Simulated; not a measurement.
# Na 3s states at the surface of Na

A free-standing slab of Na with (211) faces, 12 atomic layers thick. Calculated with the PBEsol functional (a plane-wave cutoff of 420 eV and 16 × 16 × 1 k-points). Curves are smoothed (Gaussian, σ = 0.15 eV).

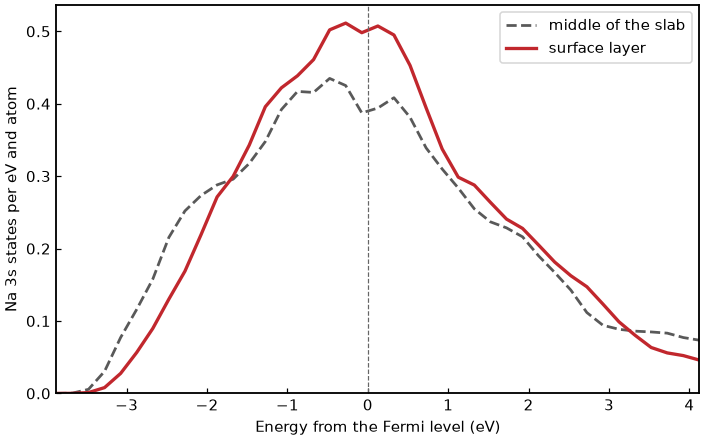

In the range drawn the filled Na 3s states of a surface atom lie at −1.10 eV on average, those of an atom in the middle of the slab at −1.28 eV. At the Fermi level the surface atom has 0.50 Na 3s states per eV, the inner one 0.39.

So thin a slab has no true bulk in its middle.

Cost of the run (SCF, states at listed k-points, fields at the nuclei and DOS, PBEsol, Na, 12 atoms, k-mesh 16×16×1, cutoff 420 eV): 90 s of wall time on 4 threads of Arm Neoverse V2, shared host.
